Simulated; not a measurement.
**The self-interstitial K_i (6-fold void) in KMgF3 (Pm-3m) at charge −1**

One charge state (−1) of a self-interstitial in KMgF3 (Pm-3m), run in a cell of 40 host atoms with 1 K put in.

Main program and level: unnamed code; plane-wave PAW DFT, PBE; relaxation and single points of a defect supercell at fixed charge in a uniform background.

## Step 1: Set-up

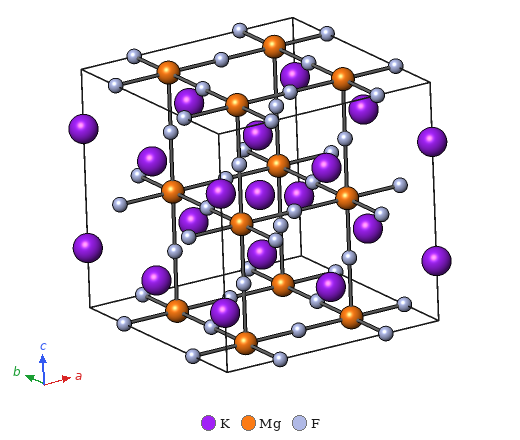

The cell as given, from a free direction (potassium purple, magnesium orange, fluorine light blue). Some periodic images of atoms are drawn too.

The cell holds 41 atoms: 9 K, 8 Mg and 24 F. Its edges and angles: a = 8.108 Å, b = 8.108 Å, c = 8.108 Å, α = 90.0°, β = 90.0°, γ = 90.0°. It derives from KMgF3 (space group Pm-3m). Nearest the centre at fractional (0.250, 0.250, 1.000): K41 at 0.00 Å, K6 at 2.03 Å, F23 at 2.03 Å, F15 at 2.03 Å, K1 at 2.03 Å, F5 at 2.03 Å, F3 at 2.03 Å, Mg2 at 2.87 Å. The cell carries charge −1.

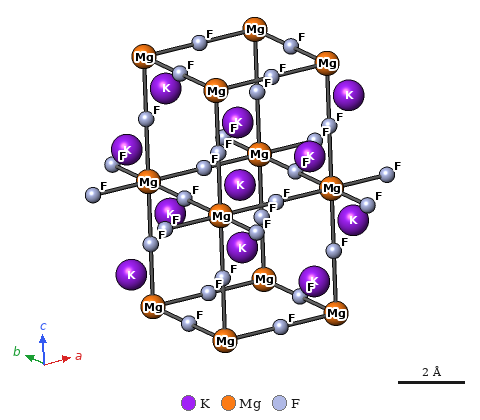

The atoms within 5 Å of the centre.

Known beforehand: the electronic dielectric constant, 2.07, and the static one, 7.24, computed on the host (DFPT, PBE).

The cell's shortest repeat is 8.1 Å.

## Step 2: Relaxing the atoms, PBE

Random displacements of about 0.03 Å break the site symmetry at the start, so that the relaxation can reach a distorted minimum if there is one. Forces are taken at the zone centre alone. The cell holds 1 electron more than the neutral one, with a uniform background that keeps it neutral on the whole.

Contents of qm1.relax/input.yaml:

```yaml
crystal:
  lattice:
    - [8.10771177, 0.0, 0.0]
    - [0.0, 8.10771177, 0.0]
    - [0.0, 0.0, 8.10771177]
  atoms:
    - { symbol: K, position: [0.25, 0.25, 0.25] }
    - { symbol: Mg, position: [0.0, 0.0, 0.0] }
    - { symbol: F, position: [0.0, 0.25, 0.0] }
    - { symbol: F, position: [0.0, 0.0, 0.25] }
    - { symbol: F, position: [0.25, 0.0, 0.0] }
    - { symbol: K, position: [0.25, 0.25, 0.75] }
    - { symbol: Mg, position: [0.0, 0.0, 0.5] }
    - { symbol: F, position: [0.0, 0.25, 0.5] }
    - { symbol: F, position: [0.0, 0.0, 0.75] }
    - { symbol: F, position: [0.25, 0.0, 0.5] }
    - { symbol: K, position: [0.25, 0.75, 0.25] }
    - { symbol: Mg, position: [0.0, 0.5, 0.0] }
    - { symbol: F, position: [0.0, 0.75, 0.0] }
    - { symbol: F, position: [0.0, 0.5, 0.25] }
    - { symbol: F, position: [0.25, 0.5, 0.0] }
    - { symbol: K, position: [0.25, 0.75, 0.75] }
    - { symbol: Mg, position: [0.0, 0.5, 0.5] }
    - { symbol: F, position: [0.0, 0.75, 0.5] }
    - { symbol: F, position: [0.0, 0.5, 0.75] }
    - { symbol: F, position: [0.25, 0.5, 0.5] }
    - { symbol: K, position: [0.75, 0.25, 0.25] }
    - { symbol: Mg, position: [0.5, 0.0, 0.0] }
    - { symbol: F, position: [0.5, 0.25, 0.0] }
    - { symbol: F, position: [0.5, 0.0, 0.25] }
    - { symbol: F, position: [0.75, 0.0, 0.0] }
    - { symbol: K, position: [0.75, 0.25, 0.75] }
    - { symbol: Mg, position: [0.5, 0.0, 0.5] }
    - { symbol: F, position: [0.5, 0.25, 0.5] }
    - { symbol: F, position: [0.5, 0.0, 0.75] }
    - { symbol: F, position: [0.75, 0.0, 0.5] }
    - { symbol: K, position: [0.75, 0.75, 0.25] }
    - { symbol: Mg, position: [0.5, 0.5, 0.0] }
    - { symbol: F, position: [0.5, 0.75, 0.0] }
    - { symbol: F, position: [0.5, 0.5, 0.25] }
    - { symbol: F, position: [0.75, 0.5, 0.0] }
    - { symbol: K, position: [0.75, 0.75, 0.75] }
    - { symbol: Mg, position: [0.5, 0.5, 0.5] }
    - { symbol: F, position: [0.5, 0.75, 0.5] }
    - { symbol: F, position: [0.5, 0.5, 0.75] }
    - { symbol: F, position: [0.75, 0.5, 0.5] }
    - { symbol: K, position: [0.25, 0.25, 1.0] }
  host:
    repeats: [2, 2, 2]
    atoms:
      - { symbol: K, position: [0.5, 0.5, 0.5] }
      - { symbol: Mg, position: [0.0, 0.0, 0.0] }
      - { symbol: F, position: [0.0, 0.5, 0.0] }
      - { symbol: F, position: [0.0, 0.0, 0.5] }
      - { symbol: F, position: [0.5, 0.0, 0.0] }
total_charge: -1
basis:
  ecutwfc: 420
  xc_grid: 2
hamiltonian:
  xc: pbe
kpoints:
  mp_grid: { grid: [1, 1, 1] }
scf:
  occupations: { method: fixed }
  max_iter: 80
output:
  forces: true
  charged_corrections:
    epsilon: 2.07
    static_epsilon: 7.24
    defect_position: [0.25, 0.25, 1.0]
relax:
  f_tol: 0.02
  max_steps: 80
  random_displacement: { amplitude: 0.03, seed: 8225 }
checkpoint:
  write: "../qm1.relax.run"
  compress: false
  write_wavefunctions: true
  write_every: 100000
```

Command:

```
> dft run input.yaml --threads 2 --pin off --max-ram 3768MiB --backend cpu --events-out ev --progress --plain --runs-dir out
```

Numbers of over 12 decimals in the logs are rounded to 6 here.

Log:

```text
[... repeated set-up lines and file paths are left out, and long positions are rounded to six places ...]
Engine: dft, aarch64-unknown-linux-gnu
Pseudopotentials: kind: paw
Pseudopotential: K, paw, valence charge 9, recommended cutoff 420 eV (normal), K.paw
Pseudopotential: Mg, paw, valence charge 10, recommended cutoff 420 eV (normal), Mg.paw
Pseudopotential: F, paw, valence charge 7, recommended cutoff 420 eV (normal), F.paw
Functional definition: PBE
  parameter kappa = 0.804
  parameter beta = 0.066725
  exchange = pbe_x(kappa = kappa, mu = beta*pi^2/3)
  correlation = pbe_c(beta = beta)
Crystal: 41 atoms, lattice volume = 532.960 Å³
Basis set: ecut = 420 eV, 10395 PW (Γ), exchange–correlation on 120×120×120 points (8 copies of the dense FFT grid, shifted against one another)
Bands: 206, of which v1, the nominal top of the filled ones, is band 165 counted from 1 (164 counted from 0)
Symmetry: 1 space group operations
k-points: 1
Non-local potential: K, projectors of the file, l = 0: 3, l = 1: 2, l = 2: 2
Non-local potential: Mg, projectors of the file, l = 0: 3, l = 1: 2, l = 2: 1
Non-local potential: F, projectors of the file, l = 0: 2, l = 1: 2, l = 2: 1
PAW form: soft (Blöchl's): semilocal exchange-correlation on the pseudo side does not see the compensation charge
PAW one-centre angular grid: K, 110 points (default); XC on 64 Gauss nodes
PAW one-centre angular grid: Mg, 110 points (default); XC on 64 Gauss nodes
PAW one-centre angular grid: F, 110 points (default); XC on 64 Gauss nodes
Initial density: superposition of atomic densities (neutral atoms scaled as one to the charged cell's electrons: chi_scale 0, normalization atom), corrected by the library's trained network
Initial wavefunctions: pseudopotential atomic-orbital guess
Functional: x = pbe(κ = 0.804, μ = 0.219515), c = pbe(β = 0.066725)
SCF iter   1: F=—  HF=-48673.874286 eV  |F-HF|=—  |Δ(HF+E_count)|=         —  Δρ=2.14e-2  dr2=4.19e0  ethr=1.77e-3  ⟨swp⟩=6.0  Hψ=672  notcnv=0  defer=39
preconditioner: auto → Resta (q_TF=auto, 2.519 Å⁻¹)  ε∞=3.4  [insulator: Δε(μ)=0.108 eV  Ē_g=14.712 eV  n_scr=146 (ndim 8)  ℏωp=22.7 eV  f_vac=0.034  ε∞_Penn≈3.4]
SCF iter   2: F=—  HF=-48672.797320 eV  |F-HF|=—  |Δ(HF+E_count)|=    1.08e0  Δρ=8.17e-3  dr2=8.20e-1  ethr=1.27e-3  ⟨swp⟩=3.0  Hψ=323  notcnv=0  defer=39
SCF iter   3: F=—  HF=-48672.574959 eV  |F-HF|=—  |Δ(HF+E_count)|=   2.22e-1  Δρ=3.70e-3  dr2=1.76e-1  ethr=2.49e-4  ⟨swp⟩=3.0  Hψ=407  notcnv=0  defer=39
SCF iter   4: F=—  HF=-48672.526343 eV  |F-HF|=—  |Δ(HF+E_count)|=   4.86e-2  Δρ=1.27e-3  dr2=1.08e-2  ethr=5.33e-5  ⟨swp⟩=3.0  Hψ=460  notcnv=0  defer=39
SCF iter   5: F=—  HF=-48672.526242 eV  |F-HF|=—  |Δ(HF+E_count)|=   1.01e-4  Δρ=4.64e-4  dr2=9.04e-4  ethr=3.26e-6  ⟨swp⟩=3.0  Hψ=308  notcnv=0  defer=39
SCF iter   6: F=—  HF=-48672.530804 eV  |F-HF|=—  |Δ(HF+E_count)|=   4.56e-3  Δρ=2.79e-4  dr2=2.76e-4  ethr=2.74e-7  ⟨swp⟩=2.0  Hψ=332  notcnv=0  defer=39
SCF iter   7: F=—  HF=-48672.530786 eV  |F-HF|=—  |Δ(HF+E_count)|=   1.83e-5  Δρ=4.25e-5  dr2=1.07e-5  ethr=8.38e-8  ⟨swp⟩=2.0  Hψ=303  notcnv=0  defer=39
SCF iter   8: F=-48672.530793 eV  HF=-48672.530793 eV  |F-HF|=1.70e-7  |Δ(HF+E_count)|=   6.54e-6  Δρ=1.25e-5  dr2=7.48e-7  ethr=3.03e-9  ⟨swp⟩=4.0  Hψ=669  notcnv=0
SCF 1 converged in 8 iterations: F = -48672.530793 eV  dr2 = 7.48e-7
  greatest PAW one-centre occupation: 1.000 electrons in one spin orbital (limit 2), on the Mg atom at site 11 (counted from 0), in its partial waves of l = 0
relax step   1: F+E_penalty+E_count = -48672.53079289 eV  Δ(F+E_penalty+E_count) = +0.000e0 eV  max|allowed force component| = 1.250e1 eV/Å  Δτ_max = 0.0000 Å  (8 SCF iters, dr2 threshold 1.00e-5 eV, accepted)
[... the SCF cycles and remarks between the steps are left out from here to the last step ...]
relax step   2: F+E_penalty+E_count = -48676.63316705 eV  Δ(F+E_penalty+E_count) = -4.102e0 eV  max|allowed force component| = 5.998e0 eV/Å  Δτ_max = 0.1950 Å  (6 SCF iters, dr2 threshold 1.00e-4 eV, accepted)
relax step   3: F+E_penalty+E_count = -48679.35147107 eV  Δ(F+E_penalty+E_count) = -2.718e0 eV  max|allowed force component| = 2.448e0 eV/Å  Δτ_max = 0.1952 Å  (6 SCF iters, dr2 threshold 1.00e-4 eV, accepted)
relax step   4: F+E_penalty+E_count = -48680.13694069 eV  Δ(F+E_penalty+E_count) = -7.855e-1 eV  max|allowed force component| = 2.879e-1 eV/Å  Δτ_max = 0.2000 Å  (6 SCF iters, dr2 threshold 1.00e-4 eV, accepted)
relax step   5: F+E_penalty+E_count = -48680.18136172 eV  Δ(F+E_penalty+E_count) = -4.442e-2 eV  max|allowed force component| = 2.244e-1 eV/Å  Δτ_max = 0.2000 Å  (6 SCF iters, dr2 threshold 5.18e-6 eV, accepted)
relax step   6: F+E_penalty+E_count = -48680.31249804 eV  Δ(F+E_penalty+E_count) = -1.311e-1 eV  max|allowed force component| = 3.670e-1 eV/Å  Δτ_max = 0.2000 Å  (7 SCF iters, dr2 threshold 3.15e-6 eV, accepted)
relax step   7: F+E_penalty+E_count = -48680.45532159 eV  Δ(F+E_penalty+E_count) = -1.428e-1 eV  max|allowed force component| = 2.549e-1 eV/Å  Δτ_max = 0.1954 Å  (5 SCF iters, dr2 threshold 8.18e-5 eV, accepted)
relax step   8: F+E_penalty+E_count = -48680.56392221 eV  Δ(F+E_penalty+E_count) = -1.086e-1 eV  max|allowed force component| = 4.228e-2 eV/Å  Δτ_max = 0.1490 Å  (6 SCF iters, dr2 threshold 3.13e-5 eV, accepted)
SCF iter   1: F=—  HF=-48680.570101 eV  |F-HF|=—  |Δ(HF+E_count)|=         —  Δρ=1.79e-3  dr2=9.53e-3  ethr=2.37e-5  ⟨swp⟩=7.0  Hψ=433  notcnv=0  defer=38
SCF iter   2: F=—  HF=-48680.567361 eV  |F-HF|=—  |Δ(HF+E_count)|=   2.74e-3  Δρ=8.29e-4  dr2=1.91e-3  ethr=2.89e-6  ⟨swp⟩=2.0  Hψ=323  notcnv=0  defer=38
SCF iter   3: F=—  HF=-48680.566875 eV  |F-HF|=—  |Δ(HF+E_count)|=   4.86e-4  Δρ=1.22e-4  dr2=3.18e-5  ethr=5.79e-7  ⟨swp⟩=2.0  Hψ=283  notcnv=0  defer=37
SCF iter   4: F=—  HF=-48680.567400 eV  |F-HF|=—  |Δ(HF+E_count)|=   5.25e-4  Δρ=6.43e-5  dr2=1.24e-5  ethr=9.63e-9  ⟨swp⟩=3.0  Hψ=340  notcnv=0  defer=33
SCF iter   5: F=—  HF=-48680.567397 eV  |F-HF|=—  |Δ(HF+E_count)|=   2.25e-6  Δρ=1.30e-5  dr2=7.60e-7  ethr=3.74e-9  ⟨swp⟩=2.0  Hψ=297  notcnv=0  defer=33
SCF iter   6: F=-48680.567398 eV  HF=-48680.567398 eV  |F-HF|=6.37e-9  |Δ(HF+E_count)|=   2.80e-7  Δρ=3.79e-6  dr2=6.37e-8  ethr=3.03e-11  ⟨swp⟩=4.0  Hψ=673  notcnv=0
SCF 9 converged in 6 iterations: F = -48680.567398 eV  dr2 = 6.37e-8
relax step   9: F+E_penalty+E_count = -48680.56739771 eV  Δ(F+E_penalty+E_count) = -3.476e-3 eV  max|allowed force component| = 8.041e-3 eV/Å  Δτ_max = 0.0230 Å  (6 SCF iters, accepted)
NSCF: frozen V_eff on 1 k-points
the band table was solved once a step of the walk had ended and its energy, with any forces and stress, was formed, with the checks that follow a solve (876 applications of the Hamiltonian). They found nothing against the state; [...]
SCF converged after 6 iterations
Free energy (F): -48680.567398 eV
Harris-Foulkes:  -48680.567398 eV  (|F-HF|=6.37e-9)
Internal energy: -48680.567398 eV  (E = F + TS)
E sigma→0 (E₀):  -48680.567398 eV
Fermi energy:    9.682180 eV
--- Per-component energies (eV) ---
  E_band       = -4089.823131
  E_kinetic    = 7926.278247
  E_local      = -30282.751423  (includes V_loc(G=0)·N_el)
  E_nonlocal   = 2639.034774
  E_hartree    = 10996.692874
  E_xc         = -3403.977986
  E_vxc        = -4291.185453  (∫ρ·V_xc dr)
  E_paw        = -14193.243742  (= ΣΔE_a)
  E_vpaw       = -2074.641419  (= ΣTr[D̂ρ^β])
  E_aug_tail   = 0.049887  (compensation charges beyond the density's cutoff)
  E_ewald      = -22362.650029
  E_smearing   = -0.000000  (= −TS)
  E_closure    = 0.000000  (closes the sum)
  E_deformation_potential = -14.453220  (in the stress; not in F)
  Σ components = -48680.567398   (vs F -48680.567398, Δ=0.00e0)
--- Forces (eV/Å), atoms counted from 1 ---
  atom   1  K      0.00051952    -0.00025630     0.00001518
  atom   2  Mg    -0.00381545    -0.00185386     0.00596271
  atom   3  F      0.00384152    -0.00075667    -0.00105127
  [... 1 atom left out ...]
  atom   5  F      0.00025219     0.00474429    -0.00149942
  atom   6  K      0.00087480     0.00007415    -0.00803718
  [... 5 atoms left out ...]
  atom  12  Mg    -0.00329328     0.00348768     0.00629770
  [... 2 atoms left out ...]
  atom  15  F     -0.00049138    -0.00463329    -0.00159787
  [... 7 atoms left out ...]
  atom  23  F     -0.00598415     0.00070955    -0.00208751
  [... 8 atoms left out ...]
  atom  32  Mg     0.00374841     0.00341037     0.00572709
  [... 8 atoms left out ...]
  atom  41  K     -0.00128809     0.00017868     0.00732050
  max |Σ_I F_I| component: 1.62e-4 eV/Å
--- Charged-cell corrections in eV (Makov–Payne, q = -1.000 e, ε = 7.240) ---
  F (periodic)     = -48680.567398  (uncorrected; the corrections below are reported, never added to it)
  E_corr1          = +0.348008  (monopole, q²α_M/2εL)
  F Makov-Payne    = -48680.219389  (F + E_corr1; no measured alignment; for a localised charge, not one spread in a band: unchecked)
  no potential alignment in this run, which stands beside a crystal: run the host's input off dft write-host-input, and read the two finished runs by dft place-levels (neither reads a slab, a wire or a sheet, whose cell leaves a vacuum)
--- Band table (eV) ---
  k-point 0: bands = ["-68.1689", "-68.1687", "-68.1686", "-68.1684", [... 198 left out ...] "15.4047", "15.4050", "15.5537", "15.6535"]
--- Relaxed structure (9 steps of the walk, 9 accepted, 0 SCFs on fresh bases) ---
  F+E_penalty+E_count = -48680.56739771 eV   max|allowed force component| = 8.041e-3 eV/Å
  atoms:
    - { symbol: K, position: [0.249874, 0.249963, 0.256043] }
    - { symbol: Mg, position: [-0.007019, -0.007134, 0.008786] }
    - { symbol: F, position: [-0.013600, 0.249941, 0.037337] }
    [... 1 atom left out ...]
    - { symbol: F, position: [0.249990, -0.013774, 0.037445] }
    - { symbol: K, position: [0.249849, 0.249901, 0.605093] }
    [... 5 atoms left out ...]
    - { symbol: Mg, position: [-0.007026, 0.506945, 0.008776] }
    [... 2 atoms left out ...]
    - { symbol: F, position: [0.250011, 0.513614, 0.037428] }
    [... 7 atoms left out ...]
    - { symbol: F, position: [0.513792, 0.249907, 0.037532] }
    [... 8 atoms left out ...]
    - { symbol: Mg, position: [0.507061, 0.506991, 0.008869] }
    [... 8 atoms left out ...]
    - { symbol: K, position: [0.250196, 0.249911, 0.907033] }
```

The job ended after 33 s (2 threads of Arm Neoverse V2, shared host; peak memory 0.66 GiB).

Relaxation path:

```csv
step,energy less that of the first step (eV),largest force component (eV/Å)
1,0.0000,12.4977
2,-4.1024,5.9976
3,-6.8207,2.4479
4,-7.6061,0.2879
5,-7.6506,0.2244
6,-7.7817,0.3670
7,-7.9245,0.2549
8,-8.0331,0.0423
9,-8.0366,0.0080
```

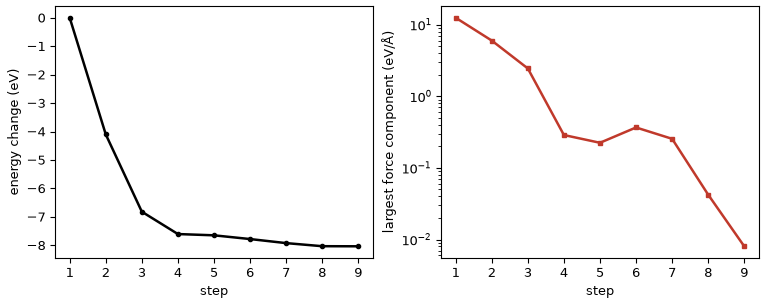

Energy and largest force along the relaxation.

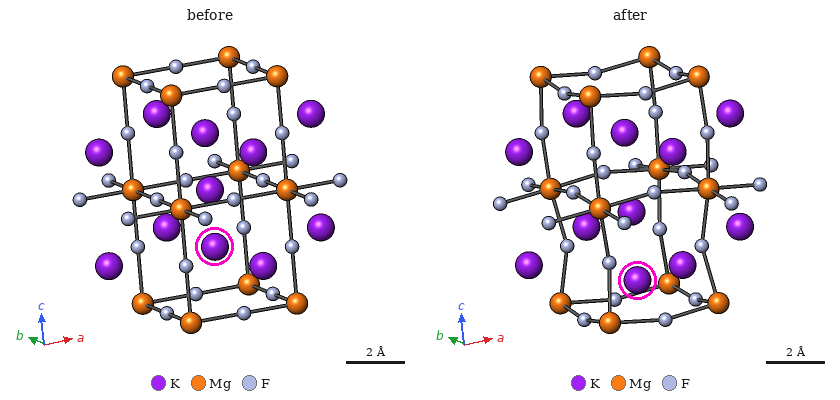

Before and after: the atoms that start within 5 Å of the centre. K6, which moves most, is ringed if it is among them.

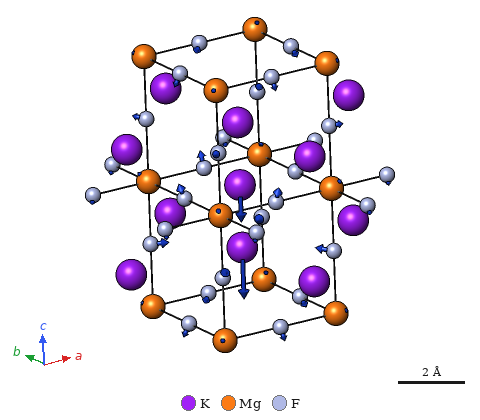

Displacements in the relaxation from the typed sites near the centre, exaggerated; the longest in the cell stands for 1.17 Å.

The atoms that moved most (Å, from the sites as typed, ahead of the random displacement):

```csv
atom,dx,dy,dz,length
K6,-0.001,0.000,-1.174,1.174
K41,0.002,0.000,-0.753,0.753
F29,-0.251,0.251,0.050,0.358
F39,-0.251,-0.251,0.050,0.358
F9,0.250,0.250,0.049,0.358
F19,0.250,-0.250,0.049,0.357
F23,0.112,0.000,0.305,0.325
F5,0.000,-0.111,0.304,0.324
```

The largest force component ends at 0.0080 eV/Å, within the tolerance of 0.02 eV/Å. The energy fell by 8.04 eV, counted from the randomly displaced start.

Neighbours of K41 at the end:

```csv
atom,distance (Å)
F23,2.385
F5,2.385
F15,2.385
F3,2.385
K6,2.448
F29,2.793
F39,2.793
F9,2.796
F19,2.796
K1,2.830
```

[end of part 1 of 2]

[Logs are printed without paths, hosts, clocks, repeated set-up lines and the standing remarks that a program may print on its own settings, such as how far it seeks lower states.]

[Hosts, paths, dates, database ids (printed as entryN), source tags and the programs' standing remarks are cut or masked in the printed files.]

[A defect's name tells the site on which it was built; relaxed atoms can leave that site.]

[For some hosts the program warned that the k-mesh of the response run may be too coarse for force constants and the static dielectric constant; such warnings are not shown here.]
